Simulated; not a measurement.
# Relaxation around a Li interstitial in Li₂ZnCl₄

A Li interstitial in Li₂ZnCl₄, a crystal with space group Fd3̄m: charge state +1, in a supercell of 57 atoms. The atoms were relaxed with PBEsol.

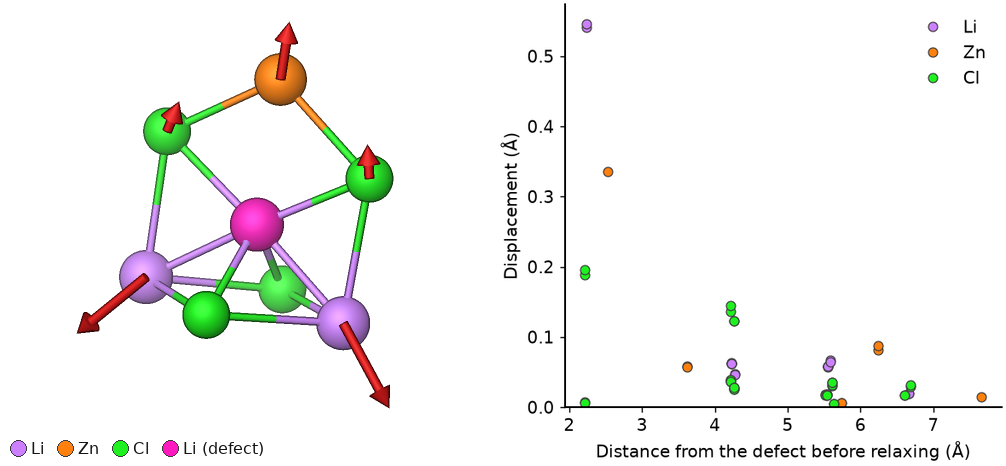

Left: the surroundings of the defect before relaxing, with arrows 3 times as long as the displacements. Right: how far each other atom moves.

The nearest neighbours of the Li atom are four Cl and two Li. Their distance from it grows from 2.22 to 2.44 Å on average. They don't all do so alike: afterwards they lie between 2.24 and 2.82 Å away. One Zn from farther out comes as near as that, 2.77 Å away. The largest displacement of another atom is 0.55 Å; beyond 5.1 Å, half the shortest distance between a defect and its periodic image, no atom moves by more than 0.09 Å.

Cost of the run (relaxation of atoms, PBEsol, Li17Zn8Cl32, 57 atoms, charge +1, k-mesh 1×1×1, cutoff 420 eV): 73 s of wall time on 4 threads of Arm Neoverse V1, shared host.
